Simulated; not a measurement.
**Pt: geometry relaxation (part 1 of 2)**

Pt (P6₃/mmc, 2 atoms in the cell), computed with DFT LDA, scalar-relativistic, plane waves, PAW, no spin polarisation.

The structure derives from a Materials Project entry. Figures and captions count atoms from 1; the log counts them from 0 in places.

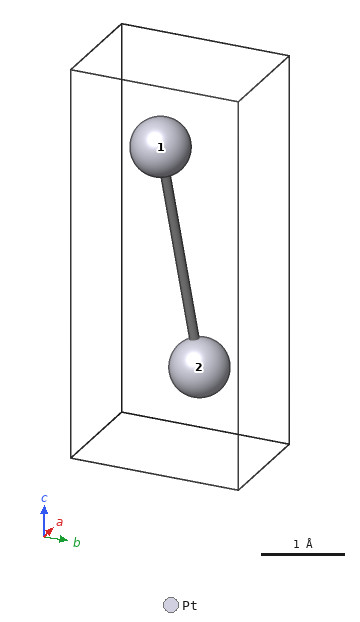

**Figure 1.** The structure as given in the input (ball-and-stick view of the cell of the calculation, seen at an oblique angle; atoms are numbered from 1 in the order of the input). An atom can appear more than once, as a periodic image.

## The input
```yaml
crystal:
  lattice:
    - [2.7606656158, 0.0, 0.0]
    - [-1.3803328079, 2.3908065546, 0.0]
    - [0.0, 0.0, 4.792134]
  atoms:
    - { symbol: Pt, position: [0.66666667, 0.33333333, 0.75] }
    - { symbol: Pt, position: [0.33333333, 0.66666667, 0.25] }
basis:
  ecutwfc: 420
kpoints:
  mp_grid: { grid: [12, 12, 4] }
hamiltonian:
  xc: lda
scf:
  occupations: { method: gaussian, width: 0.1 }
output:
  forces: true
  stress: true
  eigenvalues: true
relax:
  adjacent_minimum: "off"
  f_tol: 0.05
  max_steps: 80
  cell: { stress_tol: 0.5 }
```

Machine: 2 threads of Intel Xeon @ 2.50GHz (Skylake/Cascade Lake), 96 GiB of memory available, shared host.

Launched with:
```bash
dft run input.yaml --threads 2 --pin off --max-ram 5120MiB --backend cpu --events-out ev --progress --plain --runs-dir out
```

## Output
```
Engine: dft, x86_64-unknown-linux-gnu
Pseudopotentials: kind: paw
Pseudopotential: Pt, paw, valence charge 18, recommended cutoff 420 eV (normal), Pt.paw
Functional definition: SPW92
  exchange = slater_x
  correlation = pw_c
Crystal: 2 atoms, lattice volume = 31.629 Å³
Basis set: ecut = 420 eV, 623 PW (Γ)
Bands: 22, of which v1, the nominal top of the filled ones, is band 18 counted from 1 (17 counted from 0)
Symmetry: 24 space group operations
Space group: P63/mmc (ITA 194), of the structure as read, at distance tolerance 3.2e-5 Å
k-points: 57 of 576
Non-local potential: Pt, projectors of the file, l = 0: 3, l = 1: 2, l = 2: 2, l = 3: 1
PAW form: soft (Blöchl's): semilocal exchange-correlation on the pseudo side does not see the compensation charge
PAW frozen core: Pt, regenerated for the run's functional, and the local potential with it (the file was generated under x = pbe(κ = 0.804, μ = 0.2195149727645171), c = pbe(β = 0.06672455060314922))
PAW one-centre angular grid: Pt, 590 points (default); XC on 64 Gauss nodes
Initial density: superposition of atomic densities (neutral atoms: chi_scale 0, normalization atom), corrected by the library's trained network
Initial wavefunctions: pseudopotential atomic-orbital guess
Functional: x = slater, c = lda
SCF iter   1: F=—  HF=-24489.725042 eV  |F-HF|=—  |Δ(HF+E_count)|=         —  Δρ=9.91e-3  dr2=1.38e-2  ethr=1.77e-3  ⟨swp⟩=4.9  Hψ=4841  notcnv=0
preconditioner: auto → Kerker (q_TF=auto, 2.788 Å⁻¹)  [metal: Δε(μ)=0.017 eV  Ē_g=8.931 eV  σ=0.100 eV  W_gap=0.10  n_scr=10 (ndim 8)  ℏωp=29.5 eV  f_vac=0.000  D(μ)=6.42/eV (n_scr^D=134)]
SCF iter   2: F=—  HF=-24489.723596 eV  |F-HF|=—  |Δ(HF+E_count)|=   1.45e-3  Δρ=4.76e-3  dr2=3.12e-3  ethr=3.82e-5  ⟨swp⟩=2.1  Hψ=2035  notcnv=0
SCF iter   3: F=—  HF=-24489.722884 eV  |F-HF|=—  |Δ(HF+E_count)|=   7.12e-4  Δρ=6.18e-4  dr2=5.26e-5  ethr=8.66e-6  ⟨swp⟩=2.1  Hψ=1699  notcnv=0
SCF iter   4: F=—  HF=-24489.722880 eV  |F-HF|=—  |Δ(HF+E_count)|=   3.42e-6  Δρ=9.96e-5  dr2=2.56e-6  ethr=1.46e-7  ⟨swp⟩=2.3  Hψ=2234  notcnv=0
iter 5 did not close the SCF: its close was put off for the readings that it lacked (scf_convergence_deferred on its scf_iter line)
SCF iter   5: F=-24489.722880 eV  HF=-24489.722880 eV  |F-HF|=2.59e-8  |Δ(HF+E_count)|=   3.24e-7  Δρ=2.26e-5  dr2=9.50e-8  ethr=7.11e-9  ⟨swp⟩=1.7  Hψ=1575  notcnv=0
SCF iter   6: F=-24489.722880 eV  HF=-24489.722880 eV  |F-HF|=1.60e-9  |Δ(HF+E_count)|=   1.66e-8  Δρ=5.51e-6  dr2=5.78e-9  ethr=2.64e-10  ⟨swp⟩=2.1  Hψ=4344  notcnv=0
SCF 1 converged in 6 iterations: F = -24489.722880 eV  dr2 = 5.78e-9
  greatest PAW one-centre occupation: 1.000 electrons in one spin orbital (limit 2), on the Pt atom at site 1 (counted from 0), in its partial waves of l = 0
relax step   1: F+E_penalty+E_count = -24489.72287991 eV  Δ(F+E_penalty+E_count) = +0.000e0 eV  max|allowed force component| = 3.701e-17 eV/Å  Δτ_max = 0.0000 Å  P = -15.483 GPa  Ω = 31.629 Å³  (6 SCF iters, dr2 threshold 1.00e-7 eV, accepted)
Crystal: 2 atoms, lattice volume = 27.620 Å³
Basis set: ecut = 420 eV, 549 PW (Γ)
Initial density: handed on by an earlier stage of this run
Initial wavefunctions: those handed on with the density
iter 1 solved again at ethr=3.72e-5 eV; its pass at ethr=3.10e-3 eV (dr2=1.34e-2 eV) is discarded
SCF iter   1: F=—  HF=-24489.655318 eV  |F-HF|=—  |Δ(HF+E_count)|=         —  Δρ=9.70e-3  dr2=1.30e-2  ethr=3.72e-5  ⟨swp⟩=2.1  Hψ=6685  notcnv=0
preconditioner: auto → Kerker (q_TF=auto, 2.851 Å⁻¹)  [metal: Δε(μ)=0.046 eV  Ē_g=10.308 eV  σ=0.100 eV  W_gap=0.26  n_scr=10 (ndim 8)  ℏωp=31.6 eV  f_vac=0.000  D(μ)=5.65/eV (n_scr^D=98)]
SCF iter   2: F=—  HF=-24489.653495 eV  |F-HF|=—  |Δ(HF+E_count)|=   1.82e-3  Δρ=5.67e-3  dr2=4.23e-3  ethr=3.62e-5  ⟨swp⟩=1.0  Hψ=1254  notcnv=0
SCF iter   3: F=—  HF=-24489.652561 eV  |F-HF|=—  |Δ(HF+E_count)|=   9.34e-4  Δρ=4.55e-4  dr2=3.02e-5  ethr=1.17e-5  ⟨swp⟩=2.2  Hψ=1729  notcnv=0
SCF iter   4: F=—  HF=-24489.652565 eV  |F-HF|=—  |Δ(HF+E_count)|=   3.84e-6  Δρ=1.48e-4  dr2=2.97e-6  ethr=8.39e-8  ⟨swp⟩=2.2  Hψ=1948  notcnv=0
iter 5 did not close the SCF: its close was put off for the readings that it lacked (scf_convergence_deferred on its scf_iter line)
SCF iter   5: F=-24489.652565 eV  HF=-24489.652565 eV  |F-HF|=3.17e-8  |Δ(HF+E_count)|=   1.08e-7  Δρ=3.07e-5  dr2=1.31e-7  ethr=8.26e-9  ⟨swp⟩=2.3  Hψ=2044  notcnv=0
SCF iter   6: F=-24489.652565 eV  HF=-24489.652565 eV  |F-HF|=2.67e-9  |Δ(HF+E_count)|=   2.03e-8  Δρ=7.76e-6  dr2=1.03e-8  ethr=3.63e-10  ⟨swp⟩=2.7  Hψ=4050  notcnv=0
SCF 2 converged in 6 iterations: F = -24489.652565 eV  dr2 = 1.03e-8
relax step   2: F+E_penalty+E_count = -24489.65256453 eV  Δ(F+E_penalty+E_count) = +7.032e-2 eV  max|allowed force component| = 9.714e-17 eV/Å  Δτ_max = 0.0000 Å  P = +27.221 GPa  Ω = 27.620 Å³  energy of the carried Pulay correction = +1.136e-3 eV  (6 SCF iters, dr2 threshold 2.00e-7 eV, rejected (line search))
Crystal: 2 atoms, lattice volume = 30.048 Å³
Basis set: ecut = 420 eV, 597 PW (Γ)
iter 1 solved again at ethr=1.41e-5 eV; its pass at ethr=3.10e-3 eV (dr2=5.07e-3 eV) is discarded
SCF iter   1: F=—  HF=-24489.817749 eV  |F-HF|=—  |Δ(HF+E_count)|=         —  Δρ=5.91e-3  dr2=4.92e-3  ethr=1.41e-5  ⟨swp⟩=2.0  Hψ=6667  notcnv=0
preconditioner: auto → Kerker (q_TF=auto, 2.812 Å⁻¹)  [metal: Δε(μ)=0.029 eV  Ē_g=9.442 eV  σ=0.100 eV  W_gap=0.16  n_scr=10 (ndim 8)  ℏωp=30.3 eV  f_vac=0.000  D(μ)=6.26/eV (n_scr^D=134)]
SCF iter   2: F=—  HF=-24489.817233 eV  |F-HF|=—  |Δ(HF+E_count)|=   5.17e-4  Δρ=3.52e-3  dr2=1.75e-3  ethr=1.37e-5  ⟨swp⟩=1.0  Hψ=1254  notcnv=0
SCF iter   3: F=—  HF=-24489.816891 eV  |F-HF|=—  |Δ(HF+E_count)|=   3.42e-4  Δρ=2.51e-4  dr2=9.98e-6  ethr=4.86e-6  ⟨swp⟩=2.2  Hψ=1791  notcnv=0
SCF iter   4: F=—  HF=-24489.816896 eV  |F-HF|=—  |Δ(HF+E_count)|=   5.38e-6  Δρ=7.06e-5  dr2=7.20e-7  ethr=2.77e-8  ⟨swp⟩=2.1  Hψ=1831  notcnv=0
SCF iter   5: F=—  HF=-24489.816891 eV  |F-HF|=—  |Δ(HF+E_count)|=   4.70e-6  Δρ=1.92e-5  dr2=5.91e-8  ethr=2.00e-9  ⟨swp⟩=2.1  Hψ=2250  notcnv=0
SCF iter   6: F=—  HF=-24489.816891 eV  |F-HF|=—  |Δ(HF+E_count)|=   1.11e-8  Δρ=4.25e-6  dr2=4.19e-9  ethr=1.64e-10  ⟨swp⟩=2.4  Hψ=2236  notcnv=0
SCF iter   7: F=-24489.816891 eV  HF=-24489.816891 eV  |F-HF|=8.37e-11  |Δ(HF+E_count)|=  3.97e-10  Δρ=1.04e-6  dr2=2.57e-10  ethr=5.56e-12  ⟨swp⟩=4.0  Hψ=4046  notcnv=0
SCF 3 converged in 7 iterations: F = -24489.816891 eV  dr2 = 2.57e-10
relax step   3: F+E_penalty+E_count = -24489.81689142 eV  Δ(F+E_penalty+E_count) = -9.401e-2 eV  max|allowed force component| = 5.551e-17 eV/Å  Δτ_max = 0.0000 Å  P = -2.808 GPa  Ω = 30.048 Å³  energy of the carried Pulay correction = +4.304e-4 eV  (7 SCF iters, accepted)
Crystal: 2 atoms, lattice volume = 29.761 Å³
iter 1 solved again at ethr=1.96e-7 eV; its pass at ethr=3.10e-3 eV (dr2=7.04e-5 eV) is discarded
SCF iter   1: F=—  HF=-24489.819562 eV  |F-HF|=—  |Δ(HF+E_count)|=         —  Δρ=6.96e-4  dr2=7.89e-5  ethr=1.96e-7  ⟨swp⟩=2.9  Hψ=6875  notcnv=0
preconditioner: auto → Kerker (q_TF=auto, 2.816 Å⁻¹)  [metal: Δε(μ)=0.032 eV  Ē_g=9.531 eV  σ=0.100 eV  W_gap=0.18  n_scr=10 (ndim 8)  ℏωp=30.4 eV  f_vac=0.000  D(μ)=6.20/eV (n_scr^D=122)]
SCF iter   2: F=—  HF=-24489.819550 eV  |F-HF|=—  |Δ(HF+E_count)|=   1.20e-5  Δρ=4.09e-4  dr2=2.57e-5  ethr=1.96e-7  ⟨swp⟩=1.0  Hψ=1254  notcnv=0
SCF iter   3: F=—  HF=-24489.819544 eV  |F-HF|=—  |Δ(HF+E_count)|=   6.12e-6  Δρ=3.65e-5  dr2=2.80e-7  ethr=7.15e-8  ⟨swp⟩=2.4  Hψ=1785  notcnv=0
iter 4 did not close the SCF: its close was put off for the readings that it lacked (scf_convergence_deferred on its scf_iter line)
SCF iter   4: F=-24489.819544 eV  HF=-24489.819544 eV  |F-HF|=3.42e-9  |Δ(HF+E_count)|=   1.79e-8  Δρ=1.29e-5  dr2=2.74e-8  ethr=7.79e-10  ⟨swp⟩=2.1  Hψ=2102  notcnv=0
iter 5 did not close the SCF: its close was put off for the readings that it lacked (scf_convergence_deferred on its scf_iter line)
SCF iter   5: F=-24489.819544 eV  HF=-24489.819544 eV  |F-HF|=1.13e-10  |Δ(HF+E_count)|=  2.84e-10  Δρ=2.06e-6  dr2=8.68e-10  ethr=7.61e-11  ⟨swp⟩=2.2  Hψ=1800  notcnv=0
SCF iter   6: F=-24489.819544 eV  HF=-24489.819544 eV  |F-HF|=1.46e-11  |Δ(HF+E_count)|=  4.00e-11  Δρ=5.21e-7  dr2=5.79e-11  ethr=2.41e-12  ⟨swp⟩=1.0  Hψ=2928  notcnv=0
SCF 4 converged in 6 iterations: F = -24489.819544 eV  dr2 = 5.79e-11
relax step   4: F+E_penalty+E_count = -24489.81954410 eV  Δ(F+E_penalty+E_count) = -2.653e-3 eV  max|allowed force component| = 1.480e-16 eV/Å  Δτ_max = 0.0000 Å  P = -0.024 GPa  Ω = 29.761 Å³  energy of the carried Pulay correction = +5.106e-4 eV  (6 SCF iters, dr2 threshold 2.00e-7 eV, accepted)
Initial wavefunctions: pseudopotential atomic-orbital guess (no wavefunctions were taken with the density)
iter 1 solved again at ethr=7.14e-9 eV; its pass at ethr=3.10e-3 eV (dr2=2.57e-6 eV) is discarded
SCF iter   1: F=—  HF=-24489.818983 eV  |F-HF|=—  |Δ(HF+E_count)|=         —  Δρ=1.24e-4  dr2=6.58e-7  ethr=7.14e-9  ⟨swp⟩=4.2  Hψ=9046  notcnv=0
preconditioner: auto → Kerker (q_TF=auto, 2.816 Å⁻¹)  [metal: Δε(μ)=0.032 eV  Ē_g=9.532 eV  σ=0.100 eV  W_gap=0.18  n_scr=10 (ndim 8)  ℏωp=30.4 eV  f_vac=0.000  D(μ)=6.20/eV (n_scr^D=122)]
SCF iter   2: F=—  HF=-24489.818983 eV  |F-HF|=—  |Δ(HF+E_count)|=   3.66e-7  Δρ=6.45e-5  dr2=1.67e-7  ethr=1.83e-9  ⟨swp⟩=1.0  Hψ=1254  notcnv=0
iter 3 did not close the SCF: its close was put off for the readings that it lacked (scf_convergence_deferred on its scf_iter line)
SCF iter   3: F=-24489.818983 eV  HF=-24489.818983 eV  |F-HF|=1.67e-10  |Δ(HF+E_count)|=   6.65e-9  Δρ=3.40e-6  dr2=8.22e-10  ethr=4.64e-10  ⟨swp⟩=3.0  Hψ=2291  notcnv=0
iter 4 did not close the SCF: its close was put off for the readings that it lacked (scf_convergence_deferred on its scf_iter line)
SCF iter   4: F=-24489.818983 eV  HF=-24489.818983 eV  |F-HF|=7.28e-12  |Δ(HF+E_count)|=  1.46e-11  Δρ=2.23e-7  dr2=3.48e-12  ethr=2.28e-12  ⟨swp⟩=2.4  Hψ=2076  notcnv=0
iter 5 did not close the SCF: its close was put off for the readings that it lacked (scf_convergence_deferred on its scf_iter line)
SCF iter   5: F=-24489.818983 eV  HF=-24489.818983 eV  |F-HF|=3.64e-12  |Δ(HF+E_count)|=  3.64e-12  Δρ=2.85e-8  dr2=1.52e-13  ethr=1.00e-12  ⟨swp⟩=1.0  Hψ=1254  notcnv=0
iter 6 did not close the SCF: its close was put off for the readings that it lacked (scf_convergence_deferred on its scf_iter line)
SCF iter   6: F=-24489.818983 eV  HF=-24489.818983 eV  |F-HF|=3.64e-12  |Δ(HF+E_count)|=  3.64e-12  Δρ=8.48e-9  dr2=1.68e-14  ethr=1.00e-12  ⟨swp⟩=1.0  Hψ=1254  notcnv=0
SCF iter   7: F=-24489.818983 eV  HF=-24489.818983 eV  |F-HF|=1.46e-11  |Δ(HF+E_count)|=    0.00e0  Δρ=1.86e-9  dr2=7.51e-16  ethr=1.00e-12  ⟨swp⟩=1.0  Hψ=2736  notcnv=0
SCF 5 converged in 7 iterations: F = -24489.818983 eV  dr2 = 7.51e-16
relax step   5: F+E_penalty+E_count = -24489.81898277 eV  Δ(F+E_penalty+E_count) = +5.613e-4 eV  max|allowed force component| = 1.064e-16 eV/Å  Δτ_max = 0.0000 Å  P = -0.013 GPa  Ω = 29.761 Å³  stress off target by 1.15e-1 GPa  SCF on the basis re-selected at this cell (its energy is not comparable with the rows above)  (7 SCF iters)
```
